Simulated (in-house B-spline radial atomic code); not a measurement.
# La²⁷⁺: ionisation energy by several methods

Wanted: one ionisation energy, La²⁷⁺ to configuration [Ar] 3d10 4s1, up the ladder of functionals.

Method: Dirac-Coulomb, several functionals; spherical all-electron atom at the radial basis limit. Code: in-house B-spline radial atomic code version 1.

## (1) The system

- element: lanthanum (Z = 57)
- charge: +27
- electrons: 30
- configuration: [Ar] 3d10 4s2
- nucleus: Fermi, rms radius 4.855 fm

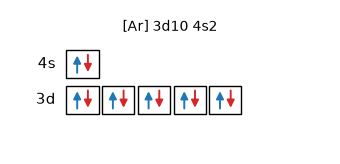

Occupation of the outer shells (arrows by Hund's rule).

## (2) OLYP

Input settings:

```ini
Z = 57
electrons = 30.0
configuration = [Ar] 3d10 4s2
hamiltonian = dirac
method = optx,lyp
spin_polarised = False
nucleus = fermi
rms_radius = 4.855
mass_number = 139
atomic_mass = 138.906362927
speed_of_light = 137.035999084
```

The program writes no log. Results of the run, from its result record (rounded, main fields):

```text
{
  "status": "converged",
  "scf [iteration, energy, orbital gradient]": [
    [1, -8060.48856309, 4.74],
    [2, -8131.57182373, 1.47],
    [3, -8137.80791799, 0.521],
    [4, -8138.64635819, 0.181],
    [5, -8138.75434429, 0.0573],
    [6, -8138.7658269, 0.000687],
    [7, -8138.76582825, 9.53e-06],
    [8, -8138.76582825, 2.33e-07]
  ],
  "energy [hartree]": {"total": -8138.76582825, "kinetic": 8730.07162888, "nuclear": -18763.3797512, "coulomb": 2070.14268738, "xc": -175.600393323},
  "breit [hartree]": {"gaunt": 7.564202, "retardation": -0.7733096, "frequency_dependence": -0.08231878},
  "qed [hartree]": {"self_energy": 5.338335, "uehling": -0.7757, "wichmann_kroll": 0.02015076},
  "recoil [hartree]": 0.02177808,
  "total_with_corrections [hartree]": -8127.45269091,
  "orbitals [hartree, bohr; first row names the columns]": [
    ["name", "occ", "eps", "<r>", "<r^2>", "<1/r>", "r_max", "density_at_nucleus", "small_component", "breit_shift", "self_energy", "hyperfine_A/g_I (MHz)"],
    ["1s1/2", 2.0, -1456.2259, 0.025069, 0.00085381, 62.006, 0.016077, 144000.0, 0.044416, 3.7833, 2.2143, 60408000.0],
    ["2s1/2", 2.0, -259.26722, 0.10677, 0.013504, 14.619, 0.091001, 17904.0, 0.0096536, 0.45393, 0.29018, 7235300.0],
    ["2p1/2", 2.0, -246.60503, 0.089704, 0.0099102, 14.598, 0.069416, 585.72, 0.0096838, 0.71185, 0.0054, 2279100.0],
    ["2p3/2", 4.0, -231.35799, 0.095767, 0.011164, 13.275, 0.074561, "-", 0.0091249, 0.51454, 0.028504, 327760.0],
    ["3s1/2", 2.0, -79.215927, 0.28034, 0.089771, 5.3484, 0.2584, 3792.9, 0.0030327, 0.094528, 0.063621, 1524600.0],
    ["3p1/2", 2.0, -73.902402, 0.26948, 0.084218, 5.2671, 0.2447, 136.66, 0.0029771, 0.14155, 0.0026936, 468420.0],
    ["3p3/2", 4.0, -70.815096, 0.28072, 0.091156, 4.9394, 0.25561, "-", 0.0028287, 0.1015, 0.0070453, 67474.0],
    ["3d3/2", 4.0, -61.64353, 0.25031, 0.073537, 4.8123, 0.20449, "-", 0.0027118, 0.079773, -0.00055649, 33472.0],
    ["3d5/2", 6.0, -60.968027, 0.25382, 0.075462, 4.7287, 0.20757, "-", 0.0026683, 0.061988, 0.0012561, 13652.0],
    ["4s1/2", 2.0, -36.144715, 0.5791, 0.37668, 2.5168, 0.56583, 1146.5, 0.0012215, 0.028129, 0.019188, 460240.0]
  ],
  "sum_r [bohr^k]": {"-1": 329.1882, "1": 6.731045, "2": 2.306075},
  "density_at_nucleus [bohr^-3]": 335121.9,
  "radius_at_0.001 [bohr]": 1.281,
  "radius_enclosing [bohr]": {"0.5": 0.1985, "0.9": 0.4208, "0.99": 0.7616},
  "slater [hartree]": {
    "F0(3d3/2,3d3/2)": 3.6201,
    "F2(3d3/2,3d3/2)": 1.8299,
    "F0(3d3/2,3d5/2)": 3.5946,
    "F2(3d3/2,3d5/2)": 1.8206,
    "G2(3d3/2,3d5/2)": 1.8038,
    "G4(3d3/2,3d5/2)": 1.1585,
    "F0(3d3/2,4s1/2)": 1.949,
    "G2(3d3/2,4s1/2)": 0.18068,
    "F0(3d5/2,3d5/2)": 3.5698,
    "F2(3d5/2,3d5/2)": 1.8122,
    "F4(3d5/2,3d5/2)": 1.1641,
    "F0(3d5/2,4s1/2)": 1.9444,
    "G2(3d5/2,4s1/2)": 0.18217,
    "F0(4s1/2,4s1/2)": 1.5465
  },
  "ionisation_energy [hartree]": 36.8361969,
  "ionisation_energy_with_corrections [hartree]": 36.8003983
}
```

It took 0.77 s on 1 thread, shared host.

The run also solves the next ion with the same method; the record keeps the difference, ionisation_energy. radius_at_0.001 is where the density falls to 0.001 electrons per bohr³.

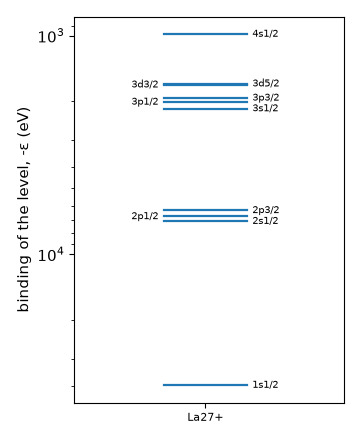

Orbital energies of this run on a logarithmic scale.

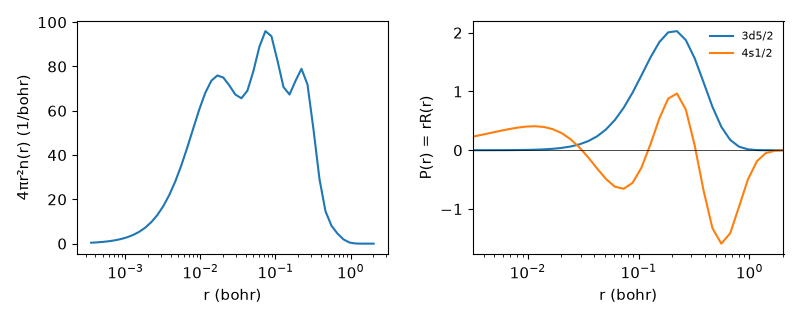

Radial density (left) and the radial functions of 3d5/2, 4s1/2 (right).

On the record's full grid the radial density has clear maxima near r = 0.017, 0.073, 0.22 bohr.

## (3) BP86

The settings differ from step 2 so:

```diff
@@ -4,3 +4,3 @@
 hamiltonian = dirac
-method = optx,lyp
+method = b88,p86
 spin_polarised = False
```

Main fields:

```text
{
  "status": "converged",
  "scf [iteration, energy, orbital gradient]": [
    [1, -8059.7010019, 4.72],
    [2, -8130.16262897, 1.47],
    [3, -8136.44173266, 0.517],
    [4, -8137.28138742, 0.178],
    [5, -8137.38816559, 0.0568],
    [6, -8137.39982633, 0.000714],
    [7, -8137.39982782, 3.29e-06],
    [8, -8137.39982782, 1.41e-07]
  ],
  "energy [hartree]": {"total": -8137.39982782, "kinetic": 8729.08981797, "nuclear": -18761.3268001, "coulomb": 2069.00682965, "xc": -174.169675324},
  "breit [hartree]": {"gaunt": 7.563843, "retardation": -0.7730323, "frequency_dependence": -0.08235645},
  "qed [hartree]": {"self_energy": 5.341872, "uehling": -0.7762707, "wichmann_kroll": 0.02016416},
  "recoil [hartree]": 0.02177994,
  "total_with_corrections [hartree]": -8126.08382812,
  "orbitals [hartree, bohr; first row names the columns]": [
    ["name", "occ", "eps", "<r>"],
    ["1s1/2", 2.0, -1456.5258, 0.025064],
    ["2s1/2", 2.0, -259.0971, 0.10677],
    ["2p1/2", 2.0, -246.42818, 0.089696],
    ["2p3/2", 4.0, -231.17085, 0.095763],
    ["3s1/2", 2.0, -79.109017, 0.28051],
    ["3p1/2", 2.0, -73.790594, 0.26968],
    ["3p3/2", 4.0, -70.706482, 0.28097],
    ["3d3/2", 4.0, -61.510996, 0.25064],
    ["3d5/2", 6.0, -60.837405, 0.25415],
    ["4s1/2", 2.0, -36.187076, 0.57861]
  ],
  "sum_r [bohr^k]": {"-1": 329.1522, "1": 6.735046, "2": 2.307775},
  "ionisation_energy [hartree]": 36.8890824,
  "ionisation_energy_with_corrections [hartree]": 36.8532794
}
```

Wall time 1.1 s (1 thread, shared host).

## (4) The ladder

| method | rung | total energy (hartree) | ΔSCF (eV) | with Breit, QED, recoil (eV) | −ε highest (eV) | corrected ΔSCF less tabulated (eV) |
| --- | --- | --- | --- | --- | --- | --- |
| OLYP | GGA | -8138.7658 | 1002.36 | 1001.39 | 983.55 (4s1/2) | +6.39 |
| BP86 | GGA | -8137.3998 | 1003.80 | 1002.83 | 984.70 (4s1/2) | +7.83 |

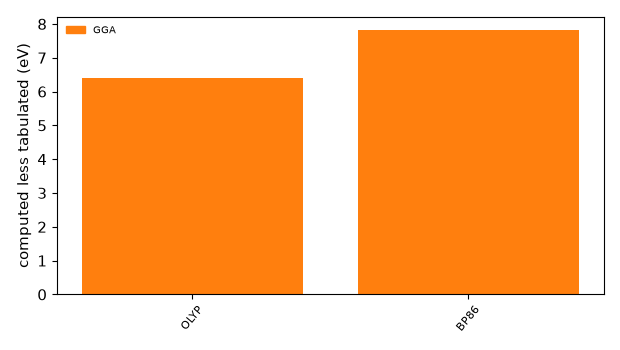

Error of each method against the tabulated value; one colour a rung.

**Reading.** The tabulated ionisation energy is 995 ± 4 eV (tabulated theoretical; NIST Atomic Spectra Database). OLYP comes nearest (+6.39 eV) and BP86 is farthest (+7.83 eV, 0.79 %). All methods miss on the same side by much the same amount, which points to something that they share. Open shells are averaged (over orientations, and over spins where the run is restricted), while tables refer to the lowest levels.

Members of this set that are not shown: 2 used exact exchange with fractional occupations of an open shell, which is unsound here.

Cost against accuracy (CPU time on one thread of a shared host; * marks runs that also wrote radial tables):

| method | CPU time | miss (eV) |
| --- | --- | --- |
| OLYP* | 0.77 s | +6.39 |
| BP86 | 1.1 s | +7.83 |
